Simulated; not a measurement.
**VBiO4: guest atoms put in**

This session takes VBiO4 and sets out to relax the crystal, put Ca on empty sites and find the uptake energy and the swelling and put Li on empty sites and find the uptake energy and the swelling.

Program: an electronic-structure code. Level of theory: DFT r2SCAN, scalar-relativistic, plane waves, PAW. These are calculated values, not measurements.

## (1) The starting structure

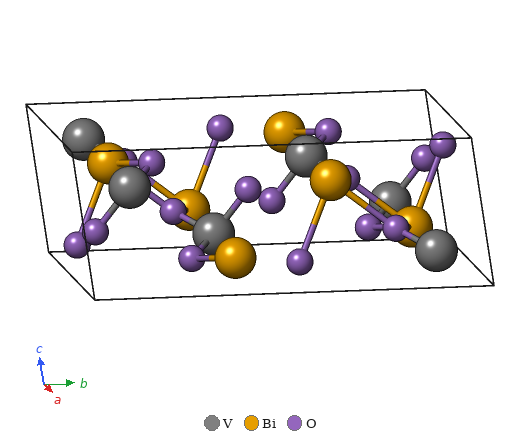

Start, viewed slightly off an axis; vanadium grey, bismuth amber, oxygen purple. The cell drawn here is the conventional one.

As a file:

```xyz
12
Lattice="3.6236 -5.8486 0.0000 3.6236 5.8486 0.0000 -3.5500 0.0000 3.6474" Properties=species:S:1:pos:R:3 pbc="T T T"
V     0.9611   -4.3280    2.7355
V     2.7361    4.3280    0.9118
Bi    0.9611    1.5616    2.7355
Bi    2.7361   -1.5616    0.9118
O     2.4175   -3.4132    2.3300
O    -0.4954   -3.4132    3.1411
O     1.2796    3.4132    1.3174
O     4.1926    3.4132    0.5063
O     2.3896   -0.5930    3.2082
O    -0.4675   -0.5930    2.2628
O     1.3076    0.5930    0.4391
O     4.1646    0.5930    1.3846
```

The structure comes from the Crystallography Open Database.

## (2) Probe: one point at the start

The input, input.yaml:

```yaml
crystal:
  lattice:
    - [3.6235830947, -5.8486, 0.0]
    - [3.6235830947, 5.8486, 0.0]
    - [-3.5500110127, 0.0, 3.6473943918]
  atoms:
    - { symbol: V, position: [0.87, 0.13, 0.75], spin: 2.0 }
    - { symbol: V, position: [0.13, 0.87, 0.25], spin: 2.0 }
    - { symbol: Bi, position: [0.3665, 0.6335, 0.75] }
    - { symbol: Bi, position: [0.6335, 0.3665, 0.25] }
    - { symbol: O, position: [0.9383, 0.3547, 0.6388] }
    - { symbol: O, position: [0.6453, 0.0617, 0.8612] }
    - { symbol: O, position: [0.0617, 0.6453, 0.3612] }
    - { symbol: O, position: [0.3547, 0.9383, 0.1388] }
    - { symbol: O, position: [0.8113, 0.7099, 0.8796] }
    - { symbol: O, position: [0.2901, 0.1887, 0.6204] }
    - { symbol: O, position: [0.1887, 0.2901, 0.1204] }
    - { symbol: O, position: [0.7099, 0.8113, 0.3796] }
basis:
  ecutwfc: 500
kpoints:
  mp_grid: { grid: [4, 4, 6] }
hamiltonian:
  xc: r2scan
scf:
  occupations: { method: gaussian, width: 0.1 }
  lower_state_search: "off"
output:
  forces: true
  stress: true
  eigenvalues: true
  populations: true
magnetization:
  spin_polarized: true
```

Run with:

```console
$ dft run input.yaml --threads 2 --pin off --max-ram 5120MiB --backend cpu --events-out ev --progress --plain --runs-dir out
```

Output, shortened:

```text
[...]
this state was not tested for a lower state beside it, because the mixer in use, unlike msr1, does not test its closes by its own steps (another_mixer; see scf.mixing.algorithm and scf.lower_state_search)
SCF converged after 20 iterations
Magnetization: 0.0000 μB (52.0000 up, 52.0000 down)
Absolute magnetization: 0.0000 μB (∫|ρ↑−ρ↓|, with the PAW one-centre terms)
Spin contamination: 0.0000 ħ² per cell (⟨S²⟩ above its minimum at these occupations)
[...]
Free energy (F): -35209.464836 eV
[...]
E sigma→0 (E₀):  -35209.464836 eV
Fermi energy:    9.531173 eV
[...]
--- Forces (eV/Å), atoms counted from 1 ---
  atom   1  V     -0.00000000    -0.01204170    -0.00000000
[...]
--- Stress (GPa, compression-positive) ---
       -0.906147       0.000000       0.096266
        0.000000      -0.861962      -0.000000
        0.096260      -0.000000      -0.944011
  P = ⅓ Tr σ = -0.9040 GPa (-9.040 kbar)
--- Band table (eV; the first three rows and the last of 68) ---
[...]
--- Löwdin populations: 12 sites ---
  site symbol       q [e]    m [muB]
     0      V     11.5735     0.0000
     1      V     11.5735     0.0000
     2     Bi     13.3620    -0.0000
     3     Bi     13.3620    -0.0000
     4      O      6.7551     0.0000
     5      O      6.7551     0.0000
     6      O      6.7551     0.0000
     7      O      6.7551     0.0000
     8      O      6.6732    -0.0000
     9      O      6.6732    -0.0000
    10      O      6.6732    -0.0000
    11      O      6.6732    -0.0000
  spilling = 0.004000 (of n_electrons = 104.000000)
```

Wall time 84 s (2 threads of Intel Xeon Platinum 8375C at 2.90GHz (Ice Lake), shared host); peak memory 1.4 GiB.

Site by site:

```csv
atom,Löwdin electrons
V1,11.57
V2,11.57
Bi3,13.36
Bi4,13.36
O5,6.76
O6,6.76
O7,6.76
O8,6.76
O9,6.67
O10,6.67
O11,6.67
O12,6.67
```

The Löwdin counts miss 0.42 of the 104 electrons, which the atomic orbitals do not span, so they are no charges.

From the probe: pressure -0.9 GPa, largest force 0.20 eV/Å, gap on this mesh 2.50 eV. By this gap the next run takes a mesh of 6×6×6 and a smearing of 0.02 eV.

## (3) Full relaxation

input.yaml: that of step 2 with these lines changed.

```diff
@@ -6,4 +6,4 @@
   atoms:
-    - { symbol: V, position: [0.87, 0.13, 0.75], spin: 2.0 }
-    - { symbol: V, position: [0.13, 0.87, 0.25], spin: 2.0 }
+    - { symbol: V, position: [0.87, 0.13, 0.75] }
+    - { symbol: V, position: [0.13, 0.87, 0.25] }
     - { symbol: Bi, position: [0.3665, 0.6335, 0.75] }
@@ -21,3 +21,3 @@
 kpoints:
-  mp_grid: { grid: [4, 4, 6] }
+  mp_grid: { grid: [6, 6, 6] }
 hamiltonian:
@@ -25,4 +25,3 @@
 scf:
-  occupations: { method: gaussian, width: 0.1 }
-  lower_state_search: "off"
+  occupations: { method: gaussian, width: 0.02 }
 output:
@@ -31,4 +30,10 @@
   eigenvalues: true
-  populations: true
-magnetization:
-  spin_polarized: true
+  write_density: true
+  write_potential: true
+  elf: true
+  volumetric_format: npy
+relax:
+  adjacent_minimum: "off"
+  f_tol: 0.02
+  max_steps: 70
+  cell: { stress_tol: 0.1 }
```

Run with:

```console
$ dft run input.yaml --threads 2 --pin off --max-ram 5120MiB --backend cpu --events-out ev --progress --plain --runs-dir out
```

Output:

```text
Warning: RAYON_NUM_THREADS=2 ignored (pool sized by the plan → 2); use --threads N
Engine: dft, x86_64-unknown-linux-gnu
Pseudopotentials: kind: paw
Pseudopotential: V, paw, valence charge 13, recommended cutoff 500 eV (meta_gga), V.paw
Pseudopotential: Bi, paw, valence charge 15, recommended cutoff 500 eV (meta_gga), Bi.paw
Pseudopotential: O, paw, valence charge 6, recommended cutoff 500 eV (meta_gga), O.paw
Functional definition: r2SCAN
  parameter k0 = 0.174
  parameter k1 = 0.065
  parameter a1 = 4.9479
  exchange = r2scan_x(k0 = k0, k1 = k1, a1 = a1)
  correlation = r2scan_c
Crystal: 12 atoms, lattice volume = 154.598 Å³
Basis set: ecut = 500 eV, 3945 PW (Γ), exchange–correlation on 216×216×160 points (64 copies of the dense FFT grid, shifted against one another)
Bands: 64, of which v1, the nominal top of the filled ones, is band 52 counted from 1 (51 counted from 0)
Symmetry: 4 space group operations
Space group: C2/c (ITA 15), of the structure as read, at distance tolerance 5.4e-5 Å
k-points: 68 of 216
Non-local potential: V, projectors of the file, l = 0: 3, l = 1: 2, l = 2: 3, l = 3: 1
Non-local potential: Bi, projectors of the file, l = 0: 2, l = 1: 2, l = 2: 2, l = 3: 2
Non-local potential: O, projectors of the file, l = 0: 2, l = 1: 2, l = 2: 1
PAW form: soft (Blöchl's): semilocal exchange-correlation on the pseudo side does not see the compensation charge
PAW frozen core: V, regenerated for the run's functional (the file was generated under x = pbe(κ = 0.804, μ = 0.2195149727645171), c = pbe(β = 0.06672455060314922))
PAW frozen core: Bi, regenerated for the run's functional (the file was generated under x = pbe(κ = 0.804, μ = 0.2195149727645171), c = pbe(β = 0.06672455060314922))
PAW frozen core: O, regenerated for the run's functional (the file was generated under x = pbe(κ = 0.804, μ = 0.2195149727645171), c = pbe(β = 0.06672455060314922))
PAW one-centre angular grid: V, 590 points (default); XC on 160 Gauss nodes
PAW one-centre angular grid: Bi, 590 points (default); XC on 160 Gauss nodes
PAW one-centre angular grid: O, 302 points (default); XC on 160 Gauss nodes
Initial density: superposition of atomic densities (neutral atoms: chi_scale 0, normalization atom), corrected by the library's trained network
Initial wavefunctions: pseudopotential atomic-orbital guess
Functional: x = r2scan, c = r2scan; τ floored in thin density (d = 2e-4 eV/Å³)
SCF iter   1: F=—  HF=-35209.451865 eV  |F-HF|=—  |Δ(HF+E_count)|=         —  Δρ=2.71e-2  dr2=1.41e0  dr2_τ=6.74e-1  ethr=1.77e-3  ⟨swp⟩=6.0  Hψ=15556  notcnv=0
preconditioner: auto → Resta (q_TF=auto, 2.554 Å⁻¹)  ε∞=4.5  [insulator: Δε(μ)=2.878 eV  Ē_g=14.949 eV  σ=0.020 eV  W_gap=1.00  n_scr=36 (ndim 8)  ℏωp=28.0 eV  f_vac=0.029  D(μ)=0.00/eV (n_scr^D=0)  ε∞_Penn≈4.5]
SCF iter   2: F=—  HF=-35209.644215 eV  |F-HF|=—  |Δ(HF+E_count)|=   1.92e-1  Δρ=3.02e-2  dr2=1.55e0  dr2_τ=1.37e-1  ethr=1.35e-3  ⟨swp⟩=2.9  Hψ=8906  notcnv=0  defer=479
SCF iter   3: F=—  HF=-35209.464924 eV  |F-HF|=—  |Δ(HF+E_count)|=   1.79e-1  Δρ=4.43e-3  dr2=1.54e-2  dr2_τ=1.60e-3  ethr=1.35e-3  ⟨swp⟩=2.0  Hψ=5790  notcnv=0  defer=479
SCF iter   4: F=—  HF=-35209.470962 eV  |F-HF|=—  |Δ(HF+E_count)|=   6.04e-3  Δρ=5.17e-3  dr2=4.84e-2  dr2_τ=3.00e-3  ethr=1.48e-5  ⟨swp⟩=2.0  Hψ=7746  notcnv=0  defer=479
SCF iter   5: F=—  HF=-35209.466036 eV  |F-HF|=—  |Δ(HF+E_count)|=   4.93e-3  Δρ=2.26e-3  dr2=9.23e-3  dr2_τ=3.56e-4  ethr=1.48e-5  ⟨swp⟩=2.0  Hψ=5785  notcnv=0  defer=479
SCF iter   6: F=—  HF=-35209.464936 eV  |F-HF|=—  |Δ(HF+E_count)|=   1.10e-3  Δρ=1.56e-4  dr2=3.07e-5  dr2_τ=3.16e-6  ethr=8.87e-6  ⟨swp⟩=2.0  Hψ=5807  notcnv=0  defer=479
SCF iter   7: F=—  HF=-35209.464930 eV  |F-HF|=—  |Δ(HF+E_count)|=   6.28e-6  Δρ=1.06e-4  dr2=2.09e-5  dr2_τ=8.12e-7  ethr=2.96e-8  ⟨swp⟩=2.0  Hψ=7876  notcnv=0  defer=479
SCF iter   8: F=—  HF=-35209.464928 eV  |F-HF|=—  |Δ(HF+E_count)|=   2.26e-6  Δρ=1.92e-5  dr2=6.41e-7  dr2_τ=3.21e-8  ethr=2.01e-8  ⟨swp⟩=2.0  Hψ=5305  notcnv=0  defer=479
SCF iter   9: F=-35209.464928 eV  HF=-35209.464928 eV  |F-HF|=1.81e-8  |Δ(HF+E_count)|=   2.38e-8  Δρ=5.02e-6  dr2=4.75e-8  dr2_τ=2.80e-9  ethr=9.62e-11  ⟨swp⟩=14.5  Hψ=32626  notcnv=0
SCF 1 converged in 9 iterations: F = -35209.464928 eV  dr2 = 4.75e-8
relax step   1: F+E_penalty+E_count = -35209.46492787 eV  Δ(F+E_penalty+E_count) = +0.000e0 eV  max|allowed force component| = 1.775e-1 eV/Å  Δτ_max = 0.0000 Å  P = -0.904 GPa  Ω = 154.598 Å³  (9 SCF iters, dr2 threshold 1.00e-7 eV, accepted)
[... from here on, the SCF cycles and remarks between the steps are left out ...]
relax step   2: F+E_penalty+E_count = -35209.47322361 eV  Δ(F+E_penalty+E_count) = -8.296e-3 eV  max|allowed force component| = 2.680e-1 eV/Å  Δτ_max = 0.0202 Å  P = +0.083 GPa  Ω = 153.312 Å³  energy of the carried Pulay correction = +8.236e-4 eV  (7 SCF iters, dr2 threshold 1.20e-6 eV, accepted)
relax step   3: F+E_penalty+E_count = -35209.47847484 eV  Δ(F+E_penalty+E_count) = -5.251e-3 eV  max|allowed force component| = 2.311e-1 eV/Å  Δτ_max = 0.0084 Å  P = +0.194 GPa  Ω = 153.293 Å³  energy of the carried Pulay correction = +8.358e-4 eV  (5 SCF iters, dr2 threshold 1.20e-6 eV, accepted)
relax step   4: F+E_penalty+E_count = -35209.48557056 eV  Δ(F+E_penalty+E_count) = -7.096e-3 eV  max|allowed force component| = 1.590e-1 eV/Å  Δτ_max = 0.0338 Å  P = -0.909 GPa  Ω = 153.829 Å³  energy of the carried Pulay correction = +4.917e-4 eV  (8 SCF iters, dr2 threshold 1.20e-6 eV, accepted)
relax step   5: F+E_penalty+E_count = -35209.49593465 eV  Δ(F+E_penalty+E_count) = -1.036e-2 eV  max|allowed force component| = 1.300e-1 eV/Å  Δτ_max = 0.0254 Å  P = +0.673 GPa  Ω = 152.009 Å³  energy of the carried Pulay correction = +1.665e-3 eV  (7 SCF iters, dr2 threshold 1.20e-6 eV, accepted)
relax step   6: F+E_penalty+E_count = -35209.50233617 eV  Δ(F+E_penalty+E_count) = -6.402e-3 eV  max|allowed force component| = 1.357e-2 eV/Å  Δτ_max = 0.0272 Å  P = -0.098 GPa  Ω = 152.442 Å³  energy of the carried Pulay correction = +1.385e-3 eV  (7 SCF iters, dr2 threshold 1.20e-6 eV, accepted)
relax step   7: F+E_penalty+E_count = -35209.50278938 eV  Δ(F+E_penalty+E_count) = -4.532e-4 eV  max|allowed force component| = 3.110e-3 eV/Å  Δτ_max = 0.0038 Å  P = +0.005 GPa  Ω = 152.416 Å³  energy of the carried Pulay correction = +1.402e-3 eV  (6 SCF iters, dr2 threshold 3.22e-7 eV, accepted)
relax step   8: F+E_penalty+E_count = -35209.50135708 eV  Δ(F+E_penalty+E_count) = +1.432e-3 eV  max|allowed force component| = 3.378e-3 eV/Å  Δτ_max = 0.0000 Å  P = +0.010 GPa  Ω = 152.416 Å³  stress off target by 2.39e-2 GPa  SCF on the basis re-selected at this cell (its energy is not comparable with the rows above)  (7 SCF iters)
basis re-selected at this cell: Δ(F+E_penalty+E_count) = +1.432e-3 eV, ΔP = +0.005 GPa vs the last step (what re-selecting the basis moved, of the pressure what is left beyond the Pulay correction that the steps carried, after the strain that the cell walked since its last selection, with what the two solves' SCF thresholds leave and, on support functions, any second-order correction that the steps lacked; it is no measure of the basis error at this ecutwfc). The dense FFT grid was sized anew with the basis: this SCF ran on 50×50×40 points, the steps before it on 54×54×40, so part of this shift can come from that change (see relax.cell in the input reference). This SCF's stress stands 2.39e-2 GPa from its target on what of the cell is left free (relax.cell.stress_tol is 1.00e-1 GPa) and its largest allowed force component is 3.38e-3 eV/Å (relax.f_tol is 2.00e-2 eV/Å): within both
SCF converged after 7 iterations
Free energy (F): -35209.501357 eV
Harris-Foulkes:  -35209.501357 eV  (|F-HF|=2.18e-11)
Internal energy: -35209.501357 eV  (E = F + TS)
E sigma→0 (E₀):  -35209.501357 eV
Fermi energy:    9.764578 eV
--- Per-component energies (eV) ---
  E_band       = -770.131923
  E_kinetic    = 2679.087932
  E_local      = -7961.990107  (includes V_loc(G=0)·N_el)
  E_nonlocal   = 1408.864786
  E_hartree    = 2908.143386
  E_xc         = -1125.633353
  E_vxc        = -1531.424505  (∫ρ·V_xc dr)
  E_paw        = -24889.712596  (= ΣΔE_a)
  E_vpaw       = -1281.804551  (= ΣTr[D̂ρ^β])
  E_aug_tail   = 0.008461  (compensation charges beyond the density's cutoff)
  E_vtau       = 100.839023  (kinetic-family band-sum trace: ∫τ·v_τ [+ j·A + Jᵃ·Aᵃ] dr)
  E_ewald      = -8229.233871
  E_core_change = 0.964005  (= ΣΔE_core)
  E_smearing   = -0.000000  (= −TS)
  E_closure    = 0.000000  (closes the sum)
  Σ components = -35209.501357   (vs F -35209.501357, Δ=0.00e0)
--- Forces (eV/Å), atoms counted from 1 ---
  atom   1  V      0.00000000     0.00053149     0.00000000
  atom   2  V      0.00000000    -0.00053149     0.00000000
  atom   3  Bi     0.00000000     0.00065863     0.00000000
  atom   4  Bi     0.00000000    -0.00065863     0.00000000
  atom   5  O      0.00108743     0.00267843    -0.00073561
  atom   6  O     -0.00108743     0.00267843     0.00073561
  atom   7  O     -0.00108743    -0.00267843     0.00073561
  atom   8  O      0.00108743    -0.00267843    -0.00073561
  atom   9  O     -0.00083864     0.00337763    -0.00224516
  atom  10  O      0.00083864     0.00337763     0.00224516
  atom  11  O      0.00083864    -0.00337763     0.00224516
  atom  12  O     -0.00083864    -0.00337763    -0.00224516
  max |Σ_I F_I| component: 4.34e-19 eV/Å
--- Stress (GPa, compression-positive) ---
        0.021614       0.000000       0.004895
        0.000000      -0.003829       0.000000
        0.004864       0.000000       0.013363
  P = ⅓ Tr σ = 0.0104 GPa (0.104 kbar)
--- Band table (eV; the first three rows and the last of 68) ---
  k-point 0: bands = ["-58.3352", "-58.3345", "-31.1349", "-31.1346", "-31.1328", "-31.1325", "-31.1102", "-31.0990", "-14.2662", "-14.2132", "-14.2131", "-14.2060", "-14.1986", "-14.1881", "-14.1878", "-14.1875", "-14.1830", "-14.1552", "-10.6667", "-9.5783", "-9.2169", "-9.2160", "-9.1735", "-9.0174", "-9.0166", "-8.9935", "-1.3488", "-0.4560", "2.9965", "3.6081", "3.6092", "3.6554", "4.3446", "4.7669", "4.7681", "5.0246", "5.1166", "5.4476", "5.4497", "5.4953", "6.0781", "6.1237", "6.3143", "6.3163", "6.5762", "6.5774", "6.7827", "6.8224", "7.5218", "7.7346", "7.7352", "7.9903", "11.2286", "11.6966", "11.9358", "12.1973", "12.9737", "12.9751", "13.0296", "13.1265", "13.1283", "13.1294", "14.3903", "14.3924"]
[... 3 lines left out ...]
--- Relaxed structure (7 steps of the walk, 7 accepted, 1 SCFs on fresh bases) ---
  F+E_penalty+E_count = -35209.50135708 eV   max|allowed force component| = 3.378e-3 eV/Å   (the final SCF, on the basis selected at the relaxed cell)
  cell:  # Å, volume = 152.4158 Å³
    - [3.6207883947363526, -5.81185503809015, -0.03663757840644865]
    - [3.6207883947363526, 5.81185503809015, -0.03663757840644865]
    - [-3.584151386779352, 1.5666358660945706e-18, 3.6577132253833087]
  atoms:
    - { symbol: V, position: [0.874971453919159, 0.12502854608084094, 0.7500000000000001] }
    - { symbol: V, position: [0.12502854608084096, 0.8749714539191591, 0.25] }
    - { symbol: Bi, position: [0.37498634861454794, 0.6250136513854521, 0.7500000000000001] }
    - { symbol: Bi, position: [0.6250136513854521, 0.374986348614548, 0.25] }
    - { symbol: O, position: [0.9354168698152088, 0.3428710395769143, 0.6401419311801202] }
    - { symbol: O, position: [0.6571289604230859, 0.06458313018479128, 0.85985806881988] }
    - { symbol: O, position: [0.06458313018479128, 0.6571289604230859, 0.35985806881988014] }
    - { symbol: O, position: [0.34287103957691395, 0.9354168698152084, 0.14014193118011994] }
    - { symbol: O, position: [0.7973814185397142, 0.7047448095194293, 0.8619944763968471] }
    - { symbol: O, position: [0.2952551904805706, 0.20261858146028575, 0.638005523603153] }
    - { symbol: O, position: [0.20261858146028577, 0.29525519048057064, 0.1380055236031531] }
    - { symbol: O, position: [0.7047448095194293, 0.7973814185397141, 0.3619944763968468] }
```

Wall time 4.3 min (2 threads of Intel Xeon Platinum 8375C at 2.90GHz (Ice Lake), shared host); peak memory 1.5 GiB.

The steps of the relaxation:

```csv
step,energy from step 1 (eV/cell),largest force component (eV/Å),pressure (GPa),volume (Å³)
1,0.0000,0.1775,-0.90,154.60
2,-0.0083,0.2680,0.08,153.31
3,-0.0135,0.2311,0.19,153.29
4,-0.0206,0.1590,-0.91,153.83
5,-0.0310,0.1300,0.67,152.01
6,-0.0374,0.0136,-0.10,152.44
7,-0.0379,0.0031,0.01,152.42
8,-0.0364,0.0034,0.01,152.42
```

Step 1 is the start. Step 8 repeats the geometry before it on a plane-wave basis chosen anew for that cell, so its energy need not be comparable with the rows above.

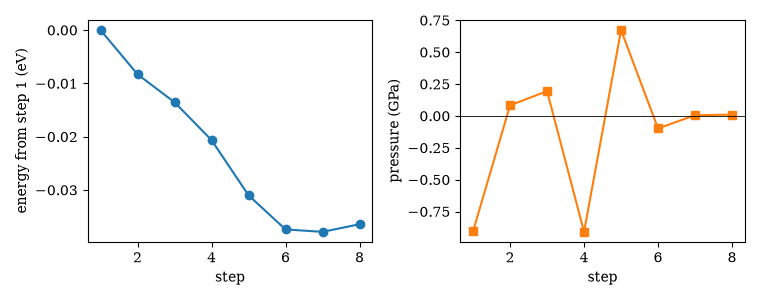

Energy and pressure along the relaxation.

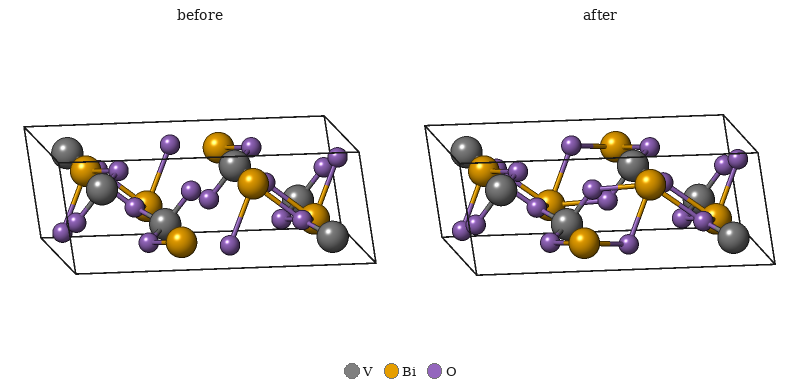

The structure before (left) and after (right) the relaxation, drawn at the same scale.

Lengths and angles in the start's conventional setting:

|  | before | after | change |
| --- | --- | --- | --- |
| a (Å) | 7.247 | 7.242 | -0.1 % |
| b (Å) | 11.697 | 11.624 | -0.6 % |
| c (Å) | 5.090 | 5.121 | +0.6 % |
| β (°) | 134.22 | 135.00 | +0.6 % |
| volume (Å³/atom) | 12.88 | 12.70 | -1.4 % |
| shortest distance (Å) | 1.692 | 1.723 | +1.9 % |
| space group (0.01 Å) | C2/c | I4_1/a | changed |

Forces and stress were held to the start's 4 operations: a distortion of lower symmetry was not tested.

Axes a, b and c in the maps are those of this run's conventional cell (a, b, c = 5.121, 5.121, 11.624 Å).

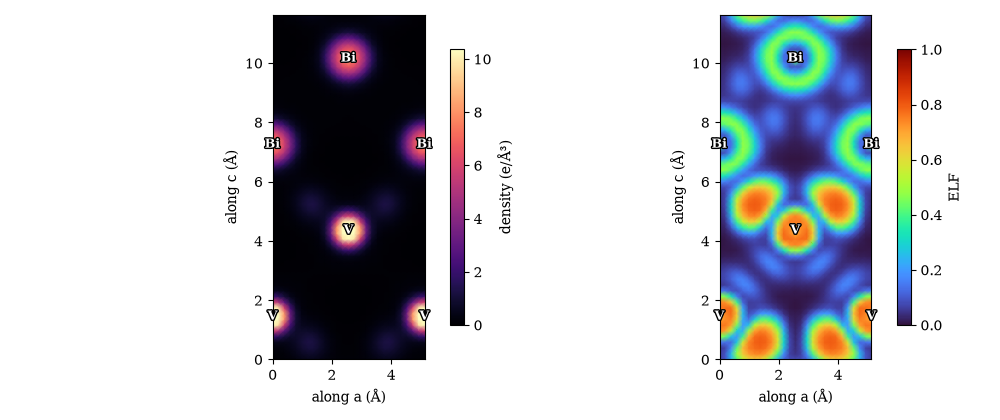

Density (left) and ELF (right) in a lattice plane of the grid's cell (edges 5.12 and 11.62 Å, at 0.250 of the third edge), which holds V and Bi. Only atoms in the plane are labelled; the density scale stops at 10.36 e/Å³. Both are smooth fields of the valence electrons: close to the nuclei they are not physical.

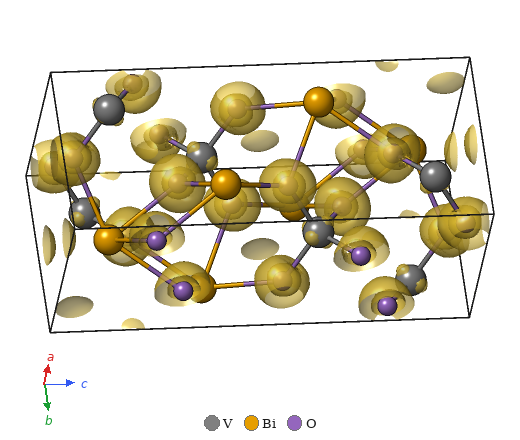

Surface of ELF = 0.78, drawn in one cell.

Outside the cores ELF peaks at 0.84 beside O, off the lines to its neighbours, 0.6 Å from O; 0.84 in the shell around O, 0.6 Å from O.

## (4) Next: 4 Ca put on empty site 1 in one host cell

The empty site lies 1.81 Å from the nearest host atom; the cell of 1 host cell is widened for the start only if the site is tight.

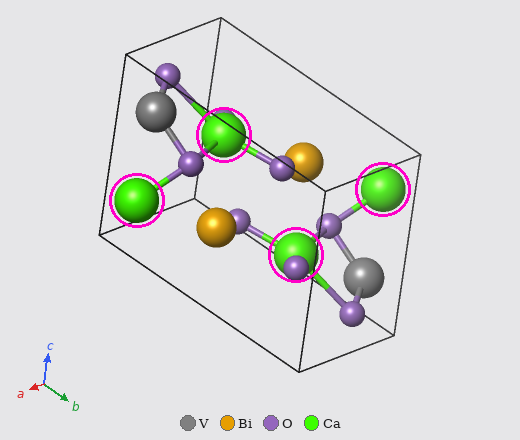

The starting cell, seen slightly off an axis (vanadium grey, bismuth amber, oxygen purple, calcium green). One cell is drawn; atoms on the faces stand again on the opposite ones. Ringed: Ca13, Ca14, Ca15, Ca16.

(Part 1 of 3 ends here.)
